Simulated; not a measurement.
# H interstitial in KSbO₃: how the atoms around it move

An H interstitial in KSbO₃, a crystal with space group R3̄: charge state −1, in a supercell of 41 atoms. The atoms were relaxed with LDA.

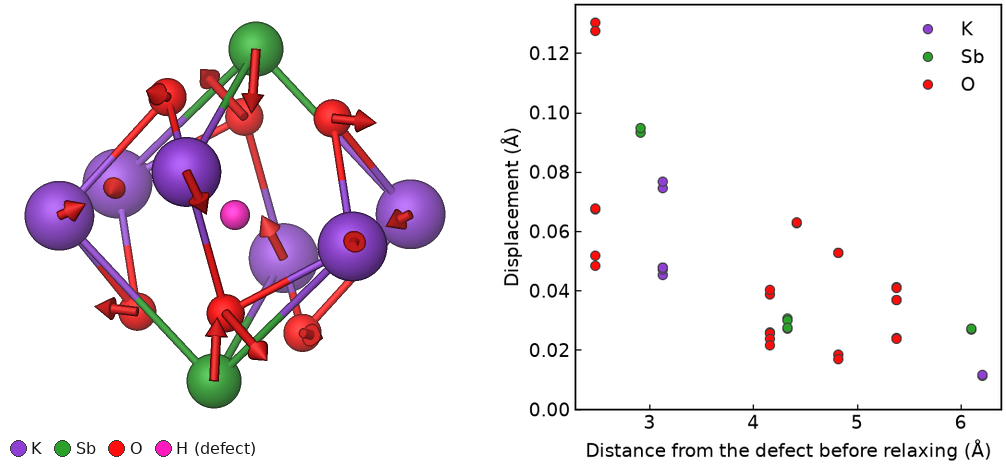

Left: the surroundings of the defect before relaxing, with arrows 12 times as long as the displacements. Right: how far each other atom moves.

The nearest neighbours of the H atom are six O. Their distance from it grows from 2.48 to 2.54 Å on average. They don't all do so alike: afterwards they lie between 2.50 and 2.59 Å away. The largest displacement of another atom is 0.13 Å; beyond 3.3 Å, half the shortest distance between a defect and its periodic image, no atom moves by more than 0.07 Å.

Measured cost: 28 s on 4 threads of Intel Xeon Platinum 8488C (Sapphire Rapids), shared host (relaxation of atoms, LDA, K8Sb8HO24, 41 atoms, charge -1, k-mesh 1×1×1, cutoff 420 eV).
